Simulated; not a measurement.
# GeH₄+ (doublet): one geometry, many settings at scale of all distances = 1.747

What do other methods and options give for GeH₄+ (doublet) at this geometry, and how long do they take?

Computed with an electronic-structure code, Gaussian basis. Level: the settings change from run to run.

13 further runs of the same task are left out: 10 that didn't finish, 3 set aside as unsound or not needed.

## 1. What is computed

The geometry derives from a PBE0/def2-TZVP stationary point (not a proven minimum). All distances are scaled together. No spin-orbit coupling is included. The filled d shell of Ge may be among the frozen orbitals whatever the setting's name suggests; the logs give the count.

5 atoms, charge 1, spin multiplicity 2.

Atoms are counted from 1 here; the program's logs count them from 0.

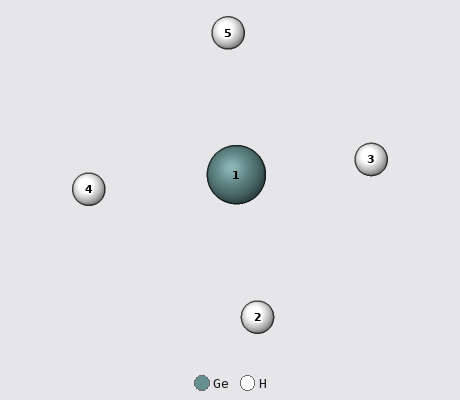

The structure; germanium teal, hydrogen white; atoms are numbered from 1 in the order of the file.

As a file:

```tsv
atom	x (Å)	y (Å)	z (Å)
Ge1	0.00000	0.00000	0.00000
H2	0.98060	1.80627	1.80394
H3	-0.99555	-1.79887	1.80314
H4	-0.97696	1.80084	-1.81132
H5	0.99192	-1.80824	-1.79575
```

## 2. HF/6-31G

in.yaml reads:

```yaml
crystal:
  periodic: [false, false, false]
  atoms:
    - {symbol: Ge, position_ang: [0.000000, 0.000000, 0.000000]}
    - {symbol: H, position_ang: [0.980597, 1.806267, 1.803936]}
    - {symbol: H, position_ang: [-0.995550, -1.798868, 1.803140]}
    - {symbol: H, position_ang: [-0.976964, 1.800838, -1.811321]}
    - {symbol: H, position_ang: [0.991917, -1.808237, -1.795755]}
basis:
  gaussian: {orbitals: 6-31G, point_charges: [{charge: -1.00, position_ang: [4.882, 0.639, 0.968]}]}
total_charge: 1
magnetization: {spin_polarized: true, initial_magnetization: 1}
hamiltonian: {xc: hf}
output: {orbitals: {seedname: orbitals}}
```

The run is started by

```console
$ dft run in.yaml --threads 1 --pin off --events-out ev --progress --plain --max-ram 2393MiB
```

Standard output:

```text
Functional definition: HF
  name "HF"
  cite "Fock, Z. Phys. 61, 126 (1930) doi:10.1007/BF01340294"
  parent pbe
  exchange = exact_x
  correlation = 0
390 factors; integrals over basis functions are off by at most 4.8e-4 eV
mean field evaluation 1: about -56506.7903 eV, gradient 5.8e0 eV
mean field evaluation 2: about -56506.7895 eV, gradient 5.8e0 eV
mean field evaluation 4: about -56508.2876 eV, gradient 4.2e0 eV
mean field evaluation 8: about -56508.7490 eV, gradient 3.0e0 eV
mean field evaluation 16: about -56513.5042 eV, gradient 2.0e-2 eV
mean field evaluation 32: about -56508.8411 eV, gradient 6.9e0 eV
mean field evaluation 64: about -56513.0332 eV, gradient 1.3e0 eV
mean field evaluation 96: about -56513.0569 eV, gradient 1.1e0 eV
mean field evaluation 128: about -56512.0478 eV, gradient 1.2e0 eV
mean field evaluation 160: about -56513.1659 eV, gradient 4.4e-1 eV
mean field evaluation 192: about -56513.3402 eV, gradient 6.2e-2 eV
mean field evaluation 224: about -56508.5879 eV, gradient 5.9e0 eV
mean field evaluation 256: about -56512.9606 eV, gradient 3.8e0 eV
mean field evaluation 288: about -56513.4741 eV, gradient 1.1e0 eV
mean field -56513.51646609 eV, -2076.8334238915 hartree, gradient 1.4e-6 eV, S^2 2.507076; 6 other end points of the search recorded, 0 dependent functions left out
reference -56513.51646609 eV, -2076.8334238915 hartree; 18, 17 occupied and 19, 20 virtual orbitals, 390 factors
Total energy: -56513.51646609 eV, -2076.8334238915 hartree
```

Wall time 1.7 s (1 thread of Arm Neoverse V2, shared host).

From the report: ⟨S²⟩ of the determinant 2.507 (pure doublet: 0.75). The determinant is far from a pure spin state, so its energy mixes those of several spin states (harmless only where they are near-degenerate, as at dissociation).

## 3. HF/cc-pVDZ

Edit in.yaml of step 2 so:

```diff
@@ -9,6 +9,7 @@
 basis:
-  gaussian: {orbitals: 6-31G, point_charges: [{charge: -1.00, position_ang: [4.882, 0.639, 0.968]}]}
+  gaussian: {orbitals: cc-pVDZ}
 total_charge: 1
-magnetization: {spin_polarized: true, initial_magnetization: 1}
+magnetization: {spin_polarized: false, initial_magnetization: 1}
 hamiltonian: {xc: hf}
-output: {orbitals: {seedname: orbitals}}
+scf: {lower_state_search: off}
+output: {forces: true, orbitals: {seedname: orbitals}}
```

The command is unchanged.

Standard output (excerpt; [...] marks lines left out):

```text
Functional definition: HF
  name "HF"
  cite "Fock, Z. Phys. 61, 126 (1930) doi:10.1007/BF01340294"
  parent pbe
[...]
497 factors; integrals over basis functions are off by at most 6.7e-4 eV
[...]
mean field -56513.92345661 eV, -2076.8483805173 hartree, gradient 2.6e-6 eV, S^2 0.750000; 0 other end points of the search recorded, 0 dependent functions left out
[...]
reference -56513.92345661 eV, -2076.8483805173 hartree; 18, 17 occupied and 29, 30 virtual orbitals, 497 factors
WARN: the results are in doubt because the forces break the atoms' symmetry
Total energy: -56513.92345661 eV, -2076.8483805173 hartree
Atom 0 at     0.000000     0.000000     0.000000 Å, force    -0.980888     2.011460     1.998205 eV/Å
Atom 1 at     0.980597     1.806267     1.803936 Å, force    -0.594013    -1.601450    -1.597967 eV/Å
Atom 2 at    -0.995550    -1.798868     1.803140 Å, force     0.792745     1.244606    -1.699298 eV/Å
Atom 3 at    -0.976964     1.800838    -1.811321 Å, force     0.777551    -1.698230     1.255601 eV/Å
Atom 4 at     0.991917    -1.808237    -1.795755 Å, force     0.004605     0.043613     0.043459 eV/Å
Dipole moment:    -0.128927    -0.018086    -0.018675 e Å
In doubt: the forces break the atoms' symmetry
Checks for a lower state left out: stability, starts, cluster_reference, orbital_swaps, neighbouring_geometries, increment
```

It took 0.63 s on 1 thread of Arm Neoverse V2, shared host.

Mind the lines of doubt at the end of the log.

## 4. BCCD on UHF/STO-3G

Edit in.yaml of step 3 so:

```diff
@@ -9,7 +9,5 @@
 basis:
-  gaussian: {orbitals: cc-pVDZ}
+  gaussian: {orbitals: STO-3G}
 total_charge: 1
-magnetization: {spin_polarized: false, initial_magnetization: 1}
-hamiltonian: {xc: hf}
-scf: {lower_state_search: off}
-output: {forces: true, orbitals: {seedname: orbitals}}
+magnetization: {spin_polarized: true, initial_magnetization: 1}
+correlation: {method: bccd, electrons: outside_noble_gas}
```

Launched as before.

Standard output (excerpt; [...] marks lines left out):

```text
Functional definition: HF
  name "HF"
  cite "Fock, Z. Phys. 61, 126 (1930) doi:10.1007/BF01340294"
  parent pbe
[...]
216 factors; integrals over basis functions are off by at most 3.2e-5 eV
[...]
mean field -55874.70635359 eV, -2053.3575852581 hartree, gradient 9.4e-7 eV, S^2 2.620917; 30 other end points of the search recorded, 0 dependent functions left out
determinant -55874.70635359 eV, -2053.3575852581 hartree, with singles and doubles -55875.60654870 eV, -2053.3906668182 hartree
determinant -55874.69608998 eV, -2053.3572080774 hartree, with singles and doubles -55875.60245133 eV, -2053.3905162428 hartree
determinant -55874.67089733 eV, -2053.3562822647 hartree, with singles and doubles -55875.44223787 eV, -2053.3846285065 hartree
determinant -55874.59805465 eV, -2053.3536053457 hartree, with singles and doubles -55875.35254874 eV, -2053.3813324918 hartree
determinant -55874.44901794 eV, -2053.3481283473 hartree, with singles and doubles -55875.15308506 eV, -2053.3740023368 hartree
[...]
determinant -55871.26534733 eV, -2053.2311306104 hartree, with no singles and doubles
determinant -55863.37225945 eV, -2052.9410649812 hartree, with singles and doubles -55875.23272351 eV, -2053.3769289961 hartree
14 core orbitals not correlated: weight in the atoms' cores, before any rotation towards them, 1.000 or more for the frozen orbitals, at most 0.000 for the correlated occupied ones
reference -55874.70635359 eV, -2053.3575852581 hartree; 4, 3 occupied and 4, 5 virtual orbitals, 216 factors
second order -0.40730001 eV of doubles, -0.00000000 eV of singles
cycle   1  -1.30686345 eV  change   -2.5e-1 eV  update   7.4e-2
[...]
cycle  37  -1.01317321 eV  change   -2.8e-6 eV  update   7.7e-7
WARN: in the space of 8 natural orbitals, full CI finds another state of this spin 0.092 eV below this run's state, or below the method's energy where it doesn't find this run's state
WARN: the results are in doubt because among natural orbitals full CI differs from the method by -0.129 eV
Total energy: -55875.71952679 eV, -2053.3948186867 hartree
In doubt: among natural orbitals full CI differs from the method by -0.129 eV
```

Run time: 3.7 s. Hardware: 1 thread of Arm Neoverse V2, shared host.

From the report: ⟨S²⟩ of the determinant 2.621 (pure doublet: 0.75); correlation -1.0132 eV; largest double amplitude 0.34. The determinant is far from a pure spin state, so its energy mixes those of several spin states (harmless only where they are near-degenerate, as at dissociation). Mind the lines of doubt at the end of the log.

## 5. MP2 on UHF/6-31G

Edit in.yaml of step 4 so:

```diff
@@ -9,5 +9,5 @@
 basis:
-  gaussian: {orbitals: STO-3G}
+  gaussian: {orbitals: 6-31G}
 total_charge: 1
 magnetization: {spin_polarized: true, initial_magnetization: 1}
-correlation: {method: bccd, electrons: outside_noble_gas}
+correlation: {method: mp2, electrons: outside_noble_gas}
```

The command is unchanged.

Standard output (excerpt; [...] marks lines left out):

```text
Functional definition: HF
  name "HF"
  cite "Fock, Z. Phys. 61, 126 (1930) doi:10.1007/BF01340294"
  parent pbe
[...]
390 factors; integrals over basis functions are off by at most 4.8e-4 eV
[...]
mean field -56510.57167639 eV, -2076.7252048662 hartree, gradient 2.9e-6 eV, S^2 2.512148; 14 other end points of the search recorded, 0 dependent functions left out
14 core orbitals not correlated: weight in the atoms' cores, before any rotation towards them, 1.000 or more for the frozen orbitals, at most 0.000 for the correlated occupied ones
reference -56510.57167639 eV, -2076.7252048662 hartree; 4, 3 occupied and 19, 20 virtual orbitals, 390 factors
second order -0.59536366 eV of doubles, -0.00000000 eV of singles
Total energy: -56511.16704005 eV, -2076.7470840772 hartree
```

It took 1.6 s on 1 thread of Arm Neoverse V2, shared host.

From the report: ⟨S²⟩ of the determinant 2.512 (pure doublet: 0.75). The determinant is far from a pure spin state, so its energy mixes those of several spin states (harmless only where they are near-degenerate, as at dissociation).

## 6. CCSD on ROHF/6-31G

Edit in.yaml of step 5 so:

```diff
@@ -9,5 +9,5 @@
 basis:
-  gaussian: {orbitals: 6-31G}
+  gaussian: {orbitals: 6-31G, fitting: {mean_field: def2-universal-jkfit}}
 total_charge: 1
-magnetization: {spin_polarized: true, initial_magnetization: 1}
-correlation: {method: mp2, electrons: outside_noble_gas}
+magnetization: {spin_polarized: false, initial_magnetization: 1}
+correlation: {method: ccsd, electrons: outside_noble_gas}
```

Launched as before.

Standard output (excerpt; [...] marks lines left out):

```text
Functional definition: HF
  name "HF"
  cite "Fock, Z. Phys. 61, 126 (1930) doi:10.1007/BF01340294"
  parent pbe
[...]
338 factors; integrals over basis functions are off by at most 1.7e-1 eV
[...]
mean field -56505.58065843 eV, -2076.5417883392 hartree, gradient 1.1e-6 eV, S^2 0.750000; 14 other end points of the search recorded, 0 dependent functions left out
[...]
determinant -56505.58065843 eV, -2076.5417883392 hartree, with singles and doubles -56511.05683734 eV, -2076.7430342021 hartree
determinant -56504.50170256 eV, -2076.5021374422 hartree, with singles and doubles -56510.96931223 eV, -2076.7398177136 hartree
determinant -56504.25022722 eV, -2076.4928958938 hartree, with singles and doubles -56510.45298200 eV, -2076.7208429278 hartree
determinant -56503.85419786 eV, -2076.4783420834 hartree, with singles and doubles -56510.93145948 eV, -2076.7384266509 hartree
[...]
determinant -56504.50170256 eV, -2076.5021374422 hartree, with singles and doubles -56511.32730844 eV, -2076.7529738318 hartree
determinant -56503.85419786 eV, -2076.4783420834 hartree, with no singles and doubles
unrestricted determinant -56510.56834946 eV, -2076.7250826037 hartree, S^2 2.5121
14 core orbitals not correlated: weight in the atoms' cores, before any rotation towards them, 1.000 or more for the frozen orbitals, at most 0.000 for the correlated occupied ones
reference -56505.58065843 eV, -2076.5417883392 hartree; 4, 3 occupied and 19, 20 virtual orbitals, 338 factors
second order -3.36524369 eV of doubles, -0.00278516 eV of singles
cycle   1  -3.94106459 eV  change    -1.2e0 eV  update   2.0e-1
[...]
the amplitudes didn't converge, or were refused; trying again from the screening CCSD amplitudes
[...]
cycle   4  -5.84968089 eV  change   -3.8e-7 eV  update   2.9e-6
WARN: the results are in doubt because among natural orbitals full CI differs from the method by -0.510 eV
Total energy: -56511.43033932 eV, -2076.7567601469 hartree
In doubt: among natural orbitals full CI differs from the method by -0.510 eV
```

Run time: 9 s. Hardware: 1 thread of Arm Neoverse V2, shared host.

From the report: correlation -5.8497 eV; T1 0.295; largest double amplitude 0.39. Mind the lines of doubt at the end of the log.

(Continued in part 2 of 2.)
